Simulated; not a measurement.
**A series of single points on PtS$_{2}$**

System: PtS$_{2}$ (P-3m1, 3 atoms in the cell).
Method: DFT PBE, scalar-relativistic, plane waves, PAW, no spin polarisation.

The 5 runs differ only in the geometry, by a strain of the cell at fixed fractional positions. Against run 3, the strain is εxx = η and εyy = η. The structure derives from an entry of the Crystallography Open Database.

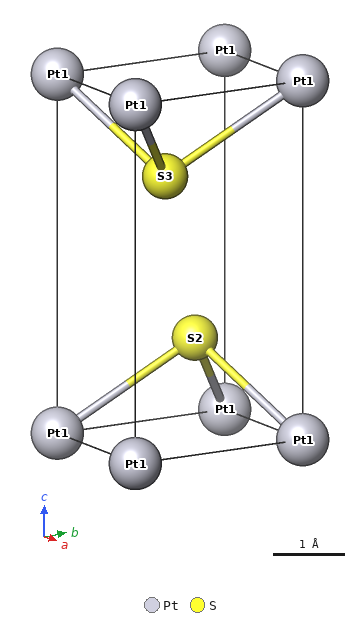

Figure 1. The structure of run 3 (ball-and-stick view of the cell of the calculation, seen slightly off an axis; atoms are numbered from 1 in the order of the input). An atom can appear more than once, as a periodic image.

### Input of run 3
```yaml
crystal:
  lattice:
    - [3.5431994758, 0.0, 0.0]
    - [-1.7715997379, 3.0685007567, 0.0]
    - [0.0, 0.0, 5.114382]
  atoms:
    - { symbol: Pt, position: [0.0, 0.0, 0.0] }
    - { symbol: S, position: [0.3333333333, 0.6666666667, 0.25] }
    - { symbol: S, position: [0.6666666667, 0.3333333333, 0.75] }
basis:
  ecutwfc: 420
kpoints:
  mp_grid: { grid: [12, 12, 8] }
hamiltonian:
  xc: pbe
scf:
  occupations: { method: gaussian, width: 0.05 }
output:
  forces: true
  stress: true
  eigenvalues: true
```

Command:
```bash
dft run input.yaml --threads 1 --pin off --max-ram 2560MiB --backend cpu --events-out ev --progress --plain --runs-dir out
```

Run 2 differs from it as follows:
```diff
-    - [3.5431994758, 0.0, 0.0]
-    - [-1.7715997379, 3.0685007567, 0.0]
+    - [3.4900514837, 0.0, 0.0]
+    - [-1.7450257418, 3.0224732454, 0.0]
```

### Results, with one run withheld

| run | strain parameter η (%) | free energy per atom, from the lowest run given (meV) | pressure (GPa) | gap on the mesh (eV) |
| --- | --- | --- | --- | --- |
| 1 | −3.0000 | 53.46 | 11.53 | 0.71 |
| 2 | −1.5000 | ? | ? | ? |
| 3 | 0.0000 | 0.00 | 0.79 | 0.59 |
| 4 | 1.5000 | 2.58 | −3.38 | 0.51 |
| 5 | 3.0000 | 21.64 | −6.89 | 0.42 |

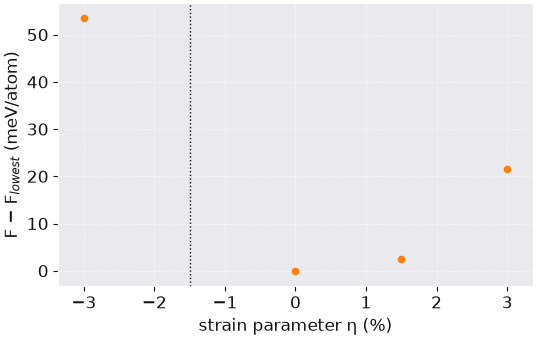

Figure 2. Free energy per atom of the runs given; the dotted line marks run 2.

What should run 2 give?

A quadratic polynomial in the coordinate, fitted to the 4 runs given, misses them by at most 0.67 meV per atom. With x = η − 0.3750, it reads F = −0.88696 − 2.1533 x + 4.1259 x² (meV per atom). At run 2 it gives 17.66 meV per atom, and the run itself gives 16.14. The fit has its minimum at η = 0.6359 %. The fit misses that run by 1.52 meV per atom. The gap on the mesh goes, without turning, from 0.71 eV in run 1 to 0.42 eV in run 5; run 2 has 0.68 eV. These are gaps of this functional on this mesh, which can miss the band edges; they aren't the measured gap.

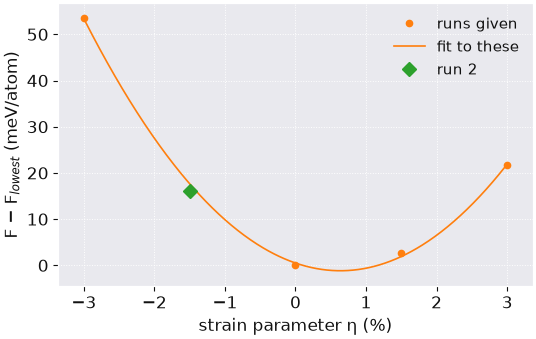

Figure 3. The fit and the withheld run.

### Output, shortened to warnings, some set-up lines, iterations and results (run 2)
```
Basis set: ecut = 420 eV, 1055 PW (Γ), exchange–correlation on 48×48×72 points (8 copies of the dense FFT grid, shifted against one another)
Symmetry: 12 space group operations
k-points: 131 of 1152
Initial density: superposition of atomic densities (neutral atoms: chi_scale 0, normalization atom), corrected by the library's trained network
[...]
SCF iter   1: F=—  HF=-14328.108523 eV  |F-HF|=—  |Δ(HF+E_count)|=         —  Δρ=3.16e-3  dr2=2.61e-3  ethr=1.77e-3  ⟨swp⟩=5.2  Hψ=12240  notcnv=0
SCF iter   2: F=—  HF=-14328.109227 eV  |F-HF|=—  |Δ(HF+E_count)|=   7.03e-4  Δρ=1.61e-3  dr2=9.46e-4  ethr=8.69e-6  ⟨swp⟩=2.7  Hψ=5169  notcnv=0
SCF iter   3: F=—  HF=-14328.109517 eV  |F-HF|=—  |Δ(HF+E_count)|=   2.91e-4  Δρ=6.35e-4  dr2=2.40e-4  ethr=3.15e-6  ⟨swp⟩=2.1  Hψ=3538  notcnv=0
SCF iter   4: F=—  HF=-14328.109499 eV  |F-HF|=—  |Δ(HF+E_count)|=   1.84e-5  Δρ=1.53e-4  dr2=9.61e-6  ethr=8.00e-7  ⟨swp⟩=2.8  Hψ=4017  notcnv=0
SCF iter   5: F=—  HF=-14328.109558 eV  |F-HF|=—  |Δ(HF+E_count)|=   5.96e-5  Δρ=4.88e-5  dr2=1.56e-6  ethr=3.20e-8  ⟨swp⟩=2.1  Hψ=3552  notcnv=0
SCF iter   6: F=—  HF=-14328.109560 eV  |F-HF|=—  |Δ(HF+E_count)|=   1.95e-6  Δρ=1.36e-5  dr2=1.38e-7  ethr=5.19e-9  ⟨swp⟩=2.0  Hψ=3908  notcnv=0
SCF iter   7: F=-14328.109560 eV  HF=-14328.109560 eV  |F-HF|=5.30e-9  |Δ(HF+E_count)|=   1.06e-7  Δρ=2.48e-6  dr2=3.25e-9  ethr=3.33e-10  ⟨swp⟩=5.0  Hψ=10013  notcnv=0
SCF 1 converged in 7 iterations: F = -14328.109560 eV  dr2 = 3.25e-9
SCF converged after 7 iterations
Free energy (F): -14328.109560 eV
Harris-Foulkes:  -14328.109560 eV  (|F-HF|=5.30e-9)
Internal energy: -14328.109560 eV  (E = F + TS)
E sigma→0 (E₀):  -14328.109560 eV
Fermi energy:    11.617460 eV
--- Per-component energies (eV) ---
  E_band       = -307.746560
  E_kinetic    = 851.591163
  E_local      = -3025.541824  (includes V_loc(G=0)·N_el)
  E_nonlocal   = 255.474136
  E_hartree    = 1193.531157
  E_xc         = -456.547278
  E_vxc        = -478.521303  (∫ρ·V_xc dr)
  E_paw        = -10653.983019  (= ΣΔE_a)
  E_vpaw       = -297.809613  (= ΣTr[D̂ρ^β])
  E_aug_tail   = 0.000197  (compensation charges beyond the density's cutoff)
  E_ewald      = -2492.634092
  E_smearing   = -0.000000  (= −TS)
  E_closure    = -0.000000  (closes the sum)
  Σ components = -14328.109560   (vs F -14328.109560, Δ=0.00e0)
--- Forces (eV/Å), atoms counted from 1 ---
  atom   1  Pt     0.00000000    -0.00000000     0.00000000
  atom   2  S     -0.00000000    -0.00000000    -0.20978418
  atom   3  S      0.00000000     0.00000000     0.20978418
  max |Σ_I F_I| component: 4.63e-18 eV/Å
--- Stress (GPa, compression-positive) ---
        7.693979       0.000000       0.000000
        0.000000       7.693979       0.000000
        0.000000       0.000000       1.796727
  P = ⅓ Tr σ = 5.7282 GPa (57.282 kbar)
```

Notes: Spin–orbit coupling is left out, which matters for Pt.

Cost: 5 timed runs behind this (PBE single point; inputs of 3 atoms) took 4.7 to 5.6 s of wall time each (median 5 s), on one thread of virtual AMD Turin (Zen 5). The hosts were shared, and the program was a development build.
